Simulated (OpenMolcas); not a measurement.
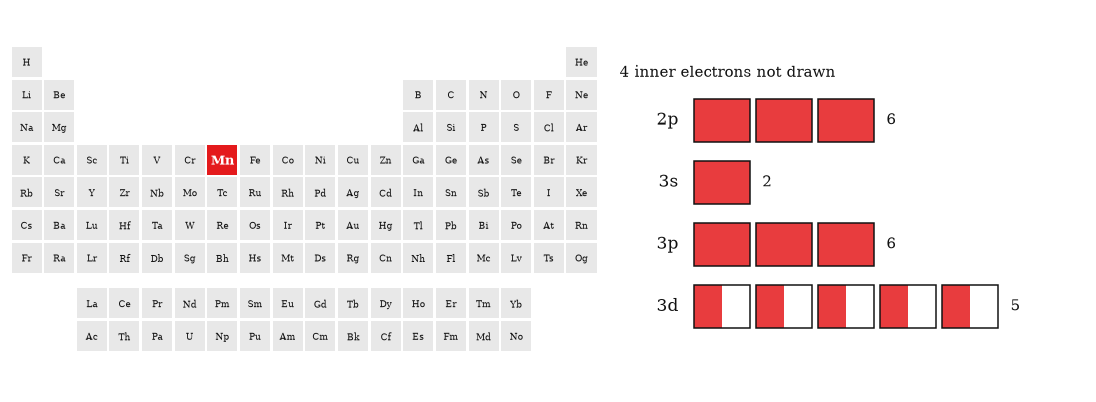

**Figure 1.** Left, the place of manganese in the periodic table; right, the outer shells of the leading configuration of the lowest level: a box for each of the 2l + 1 orbitals, shaded by the share of the shell that is filled, with the electron count at the right.

# Mn²⁺: multiconfigurational calculation (part 1 of 2)

System: Mn²⁺, among 6 point charges of −1 e at 1.69 Å, tetragonal octahedron (D4h), axial distortion 0.92, whose field is part of the energies.
Method: state-averaged CASSCF, active space 5 electrons in the shell 3d, basis ANO-RCC-VDZP, DKH2 scalar Hamiltonian, spin-orbit coupling by RASSI with atomic mean-field integrals (OpenMolcas).

## The input
```
&GATEWAY
Coord
1

Mn 0.0 0.0 0.0
Basis=ANO-RCC-VDZP
Group=XYZ
NoMove
AngMom=0.0 0.0 0.0
AMFI
XField
3 Angstrom 0
1.690000 0.000000 0.000000 -1.000000
0.000000 1.690000 0.000000 -1.000000
0.000000 0.000000 1.554800 -1.000000
&SEWARD
&RASSCF
FileOrb=start.orb
Symmetry=1
Spin=6
nActEl=5 0 0
Inactive=3 6
Ras2=5 0
CIRoot=1 1 1
SDav=1
CIMx=300
Iter=120 100
PrWF=0.3
OrbListing=Nothing
MaxOrb=0
>>> COPY $Project.JobIph JOB001
&RASSCF
FileOrb=start.orb
Symmetry=1
Spin=4
nActEl=5 0 0
Inactive=3 6
Ras2=5 0
CIRoot=24 24 1
SDav=24
CIMx=300
Iter=120 100
PrWF=0.3
OrbListing=Nothing
MaxOrb=0
>>> COPY $Project.JobIph JOB002
&RASSCF
FileOrb=start.orb
Symmetry=1
Spin=2
nActEl=5 0 0
Inactive=3 6
Ras2=5 0
CIRoot=75 75 1
SDav=75
CIMx=300
Iter=120 100
PrWF=0.3
OrbListing=Nothing
MaxOrb=0
>>> COPY $Project.JobIph JOB003
&RASSI
NrOfJobIphs=3 1 24 75
1
1 2 3 4 5 6 7 8 9 10 11 12 13 14 15 16 17 18 19 20 21 22 23 24
1 2 3 4 5 6 7 8 9 10 11 12 13 14 15 16 17 18 19 20 21 22 23 24 25 26 27
28 29 30 31 32 33 34 35 36 37 38 39 40 41 42 43 44 45 46 47 48 49 50 51
52 53 54 55 56 57 58 59 60 61 62 63 64 65 66 67 68 69 70 71 72 73 74 75
IphNames
JOB001
JOB002
JOB003
EJob
SpinOrbit
DIPRint=1.0
SOCoupling=1000.0
Subsets=2
Property=9
'ANGMOM' 1 'ANGMOM' 2 'ANGMOM' 3 'MLTPL  1' 1 'MLTPL  1' 2 'MLTPL  1' 3
'AMFI' 1 'AMFI' 2 'AMFI' 3
SOProperty=3
'ANGMOM' 1 'ANGMOM' 2 'ANGMOM' 3
```

The file start.orb holds starting orbitals from an earlier step. A driver script formed the levels outside the program, from RASSI's spin-orbit matrix and the active-space energies, averaged over the components of each term or state.

Run as:
```bash
OMP_NUM_THREADS=1 MOLCAS_MEM=1689 MOLCAS_PROJECT=a pymolcas a.inp > a.log  # once for each step of the input, in one work folder
```

## Output (extracts)
```
--- SEWARD ---
Basis set label: MN.ANO-RCC...5S4P2D1F.

      Electronic valence basis set:
      ------------------
      Associated Effective Charge  25.000000 au
      Associated Actual Charge     25.000000 au
      Nuclear Model: Point charge

      Shell  nPrim  nBasis  Cartesian Spherical Contaminant
         s      21       5        X
         p      15       4        X
         d      10       2                 X
         f       6       1                 X
                  Relativistic Douglas-Kroll-Hess integrals:
                    - DKH order of Hamiltonian: 2
                    - DKH order of Properties : 0
                  Atomic mean-field integrals
--- RASSCF ---
Wave function specifications:
      -----------------------------

      Number of closed shell electrons          18
      Number of electrons in active shells       5
      Max number of holes in RAS1 space          0
      Max nr of electrons in RAS3 space          0
      Number of inactive orbitals                9
      Number of active orbitals                  5
      Number of secondary orbitals              20
      Spin quantum number                      2.5
      State symmetry                             1
Orbital specifications:
      -----------------------

      Symmetry species                           1   2
                                                ag  au
      Frozen orbitals                            0   0
      Inactive orbitals                          3   6
      Active orbitals                            5   0
      RAS1 orbitals                              0   0
      RAS2 orbitals                              5   0
      RAS3 orbitals                              0   0
      Secondary orbitals                         7  13
      Deleted orbitals                           0   0
      Number of basis functions                 15  19
      Number of CSFs                             1
      Number of root(s) required                 1
      Iter CI   SX   CI       RASSCF       Energy    max ROT     max BLB   max BLB  Level Ln srch  Step   QN
          iter iter root      energy       change     param      element    value   shift minimum  type update
 Nr of preliminary CI iterations:   1
      Total energies have been shifted. Add                -1000.00 au
        1   1    7    1  -160.46651015    0.00E+00  -7.23E-02    6  13 1  1.19E-01*  0.41   0.00    SX    NO
        2   1    7    1  -160.48346361   -1.70E-02*  2.21E-02    4  10 2  8.16E-02*  0.51   0.00    SX    NO
        3   1    7    1  -160.48667647   -3.21E-03* -1.25E-02    6  12 2 -2.51E-02*  0.47   0.00    SX    NO
        4   1    7    1  -160.48725458   -5.78E-04*  4.57E-03    4  10 2  1.33E-02*  0.49   0.00    SX    NO
        5   1    7    1  -160.48737300   -1.18E-04* -1.95E-03    6  12 2 -5.48E-03*  0.48   0.77    QN   YES
        6   1    6    1  -160.48740067   -2.77E-05* -2.49E-03    6  13 1  8.87E-04*  0.48   1.30    QN   YES
        7   1    6    1  -160.48740540   -4.73E-06*  1.60E-03    6   9 1  4.07E-04*  0.48   1.32    QN   YES
        8   1    6    1  -160.48740624   -8.40E-07* -8.33E-04    6  13 1 -2.22E-04*  0.48   1.36    QN   YES
        9   1    5    1  -160.48740644   -1.96E-07* -2.94E-04    6  13 1 -9.46E-05   0.48   1.38    QN   YES
       10   1    5    1  -160.48740647   -3.83E-08*  7.22E-05    6  10 1  2.38E-05   0.48   1.21    QN   YES
       11   1    4    1  -160.48740648   -3.25E-09   2.77E-05    6  10 1  9.25E-06   0.48   1.23    QN   YES
      Convergence after 11 iterations
       12   1    4    1  -160.48740648   -3.69E-10   2.77E-05    6  13 1  3.63E-06   0.48   1.23    QN   YES
      Natural orbitals and occupation numbers for root  1
      sym 1:   1.000000   1.000000   1.000000   1.000000   1.000000
::    RASSCF root number  1 Total energy:  -1160.48740648
--- RASSCF ---
Wave function specifications:
      -----------------------------

      Number of closed shell electrons          18
      Number of electrons in active shells       5
      Max number of holes in RAS1 space          0
      Max nr of electrons in RAS3 space          0
      Number of inactive orbitals                9
      Number of active orbitals                  5
      Number of secondary orbitals              20
      Spin quantum number                      1.5
      State symmetry                             1
Orbital specifications:
      -----------------------

      Symmetry species                           1   2
                                                ag  au
      Frozen orbitals                            0   0
      Inactive orbitals                          3   6
      Active orbitals                            5   0
      RAS1 orbitals                              0   0
      RAS2 orbitals                              5   0
      RAS3 orbitals                              0   0
      Secondary orbitals                         7  13
      Deleted orbitals                           0   0
      Number of basis functions                 15  19
      Number of CSFs                            24
      Number of root(s) required                24
      Iter CI   SX   CI       RASSCF       Energy    max ROT     max BLB   max BLB  Level Ln srch  Step   QN
          iter iter root      energy       change     param      element    value   shift minimum  type update
 Nr of preliminary CI iterations:   1
      Total energies have been shifted. Add                -1000.00 au
        1   1    5    0  -160.30444010    0.00E+00   1.52E-02    6  13 1 -2.49E-02*  0.47   0.00    SX    NO
        2   1    7    0  -160.30583981   -1.40E-03* -2.93E-03    6  12 2 -2.39E-02*  0.44   0.00    SX    NO
        3   1    7    0  -160.30603180   -1.92E-04* -2.47E-03    6  12 2  4.44E-03*  0.45   0.00    SX    NO
        4   1    6    0  -160.30606709   -3.53E-05*  1.69E-03    4  11 2 -4.03E-03*  0.44   0.00    SX    NO
        5   1    6    0  -160.30607571   -8.62E-06* -1.47E-03    6  12 2  1.33E-03*  0.45   0.77    QN   YES
        6   1    6    0  -160.30607902   -3.31E-06*  4.19E-03    6   9 1  5.07E-04*  0.45   1.99    QN   YES
        7   1    6    0  -160.30608283   -3.81E-06*  5.82E-03    5  10 2 -4.32E-04*  0.45   1.80    QN   YES
        8   1    6    0  -160.30608593   -3.10E-06* -3.97E-03    4  11 2 -5.76E-04*  0.44   1.58    QN   YES
        9   1    6    0  -160.30608736   -1.43E-06*  1.02E-03    5  10 2 -2.79E-04*  0.44   1.40    QN   YES
       10   1    5    0  -160.30608767   -3.05E-07* -1.63E-04    6  10 1  8.41E-05   0.44   1.24    QN   YES
       11   1    5    0  -160.30608770   -3.59E-08*  1.18E-04    6  10 1  3.90E-05   0.44   1.37    QN   YES
       12   1    5    0  -160.30608771   -8.25E-09  -4.11E-05    7  14 1 -1.75E-05   0.44   1.34    QN   YES
      Convergence after 12 iterations
       13   1    5    0  -160.30608771   -1.36E-09  -4.11E-05    5  12 1 -5.04E-06   0.44   1.34    QN   YES
      Natural orbitals and occupation numbers for root  1
      sym 1:   1.013296   1.115180   0.186355   1.800602   0.884567
      Natural orbitals and occupation numbers for root  2
      sym 1:   1.013296   1.800602   0.186355   1.115180   0.884567
      Natural orbitals and occupation numbers for root  3
      sym 1:   1.886647   1.000000   1.000000   1.000000   0.113353
::    RASSCF root number  1 Total energy:  -1160.36751024
::    RASSCF root number  2 Total energy:  -1160.36751024
::    RASSCF root number  3 Total energy:  -1160.36318366
::    RASSCF root number  4 Total energy:  -1160.35513134
::    RASSCF root number  5 Total energy:  -1160.34850865
::    RASSCF root number  6 Total energy:  -1160.34850865
::    RASSCF root number  7 Total energy:  -1160.34532360
::    RASSCF root number  8 Total energy:  -1160.34480563
::    RASSCF root number  9 Total energy:  -1160.34365723
::    RASSCF root number 10 Total energy:  -1160.32223075
::    RASSCF root number 11 Total energy:  -1160.31720252
::    RASSCF root number 12 Total energy:  -1160.31720252
::    RASSCF root number 13 Total energy:  -1160.31034542
::    RASSCF root number 14 Total energy:  -1160.30829017
::    RASSCF root number 15 Total energy:  -1160.30524012
::    RASSCF root number 16 Total energy:  -1160.30063024
::    RASSCF root number 17 Total energy:  -1160.30063024
::    RASSCF root number 18 Total energy:  -1160.24927371
::    RASSCF root number 19 Total energy:  -1160.24833230
::    RASSCF root number 20 Total energy:  -1160.24833230
::    RASSCF root number 21 Total energy:  -1160.23748295
::    RASSCF root number 22 Total energy:  -1160.23663088
::    RASSCF root number 23 Total energy:  -1160.23663088
::    RASSCF root number 24 Total energy:  -1160.22351086
--- RASSCF ---
Wave function specifications:
      -----------------------------

      Number of closed shell electrons          18
      Number of electrons in active shells       5
      Max number of holes in RAS1 space          0
      Max nr of electrons in RAS3 space          0
      Number of inactive orbitals                9
      Number of active orbitals                  5
      Number of secondary orbitals              20
      Spin quantum number                      0.5
      State symmetry                             1
Orbital specifications:
      -----------------------

      Symmetry species                           1   2
                                                ag  au
      Frozen orbitals                            0   0
      Inactive orbitals                          3   6
      Active orbitals                            5   0
      RAS1 orbitals                              0   0
      RAS2 orbitals                              5   0
      RAS3 orbitals                              0   0
      Secondary orbitals                         7  13
      Deleted orbitals                           0   0
      Number of basis functions                 15  19
      Number of CSFs                            75
      Number of root(s) required                75
      Iter CI   SX   CI       RASSCF       Energy    max ROT     max BLB   max BLB  Level Ln srch  Step   QN
          iter iter root      energy       change     param      element    value   shift minimum  type update
 Nr of preliminary CI iterations:   1
      Total energies have been shifted. Add                -1000.00 au
        1   1    7    0  -160.19830567    0.00E+00  -8.07E-03    6  13 1 -1.31E-02*  0.43   0.00    SX    NO
        2   1    8    0  -160.19880693   -5.01E-04*  3.54E-03    5  10 2 -1.47E-02*  0.42   0.00    SX    NO
        3   1    8    0  -160.19889470   -8.78E-05*  4.53E-03    6  12 2  3.23E-03*  0.42   0.00    SX    NO
        4   1    8    0  -160.19892742   -3.27E-05*  4.10E-03    4  11 2 -2.85E-03*  0.42   0.00    SX    NO
        5   1    8    0  -160.19895101   -2.36E-05*  1.66E-02    6   9 1  1.39E-03*  0.42   2.00    QN   YES
        6   1    8    0  -160.19902469   -7.37E-05*  2.12E-01*   6  12 2  5.08E-03*  0.42   2.50    QN   YES
        7   1    8    0  -160.19920826   -1.84E-04*  1.06E-01*   4  11 2  1.90E-02*  0.36   0.65    QN   YES
        8   1    8    0  -160.19954843   -3.40E-04* -2.35E-02    6  12 2  1.53E-02*  0.40   0.66    QN   YES
        9   1    8    0  -160.19965955   -1.11E-04* -2.54E-02    6  12 2  1.16E-02*  0.39   2.17    LS   YES
       10   1    7    0  -160.19971088   -5.13E-05*  1.65E-03    6  12 2  6.94E-03*  0.38   1.06    QN   YES
       11   1    7    0  -160.19972665   -1.58E-05*  2.47E-03    6  12 2  4.40E-03*  0.38   2.50    LS   YES
       12   1    6    0  -160.19973754   -1.09E-05*  4.26E-03    3  12 2 -1.81E-03*  0.38   1.22    QN   YES
       13   1    6    0  -160.19973975   -2.20E-06* -1.63E-04    3  12 2 -3.11E-04*  0.38   1.13    QN   YES
       14   1    5    0  -160.19973992   -1.68E-07*  6.89E-05    3  12 2  6.35E-05   0.38   1.18    QN   YES
       15   1    4    0  -160.19973992   -7.78E-09   1.20E-05    3  12 2  1.33E-05   0.38   1.07    QN   YES
      Convergence after 15 iterations
       16   1    4    0  -160.19973992   -1.40E-10   1.20E-05    6  13 1  1.78E-06   0.38   1.07    QN   YES
      Natural orbitals and occupation numbers for root  1
      sym 1:   1.840144   1.048039   0.147111   1.867943   0.096764
      Natural orbitals and occupation numbers for root  2
      sym 1:   1.840144   1.867943   0.096764   1.048039   0.147111
      Natural orbitals and occupation numbers for root  3
      sym 1:   1.118115   1.771843   0.261791   1.771843   0.076408
::    RASSCF root number  1 Total energy:  -1160.31983359
::    RASSCF root number  2 Total energy:  -1160.31983358
::    RASSCF root number  3 Total energy:  -1160.31639042
::    RASSCF root number  4 Total energy:  -1160.30137409
::    RASSCF root number  5 Total energy:  -1160.30137409
::    RASSCF root number  6 Total energy:  -1160.30098924
::    RASSCF root number  7 Total energy:  -1160.29794534
::    RASSCF root number  8 Total energy:  -1160.29582880
::    RASSCF root number  9 Total energy:  -1160.29582880
::    RASSCF root number 10 Total energy:  -1160.29090101
::    RASSCF root number 11 Total energy:  -1160.29021170
::    RASSCF root number 12 Total energy:  -1160.28810185
::    RASSCF root number 13 Total energy:  -1160.28272153
::    RASSCF root number 14 Total energy:  -1160.27293478
::    RASSCF root number 15 Total energy:  -1160.27293478
::    RASSCF root number 16 Total energy:  -1160.26872605
::    RASSCF root number 17 Total energy:  -1160.26835078
::    RASSCF root number 18 Total energy:  -1160.26777713
::    RASSCF root number 19 Total energy:  -1160.26669610
::    RASSCF root number 20 Total energy:  -1160.25744868
::    RASSCF root number 21 Total energy:  -1160.25744868
::    RASSCF root number 22 Total energy:  -1160.25435920
::    RASSCF root number 23 Total energy:  -1160.24820272
::    RASSCF root number 24 Total energy:  -1160.24820272
::    RASSCF root number 25 Total energy:  -1160.24401228
::    RASSCF root number 26 Total energy:  -1160.24214669
::    RASSCF root number 27 Total energy:  -1160.23975732
::    RASSCF root number 28 Total energy:  -1160.23767283
::    RASSCF root number 29 Total energy:  -1160.23767283
::    RASSCF root number 30 Total energy:  -1160.23499923
```

(Continued in part 2.) Outcome of the run: converged.

Time and hardware: the OpenMolcas run behind this needed 28 s of wall time on one thread of Arm Neoverse V1. The host was shared with other jobs.
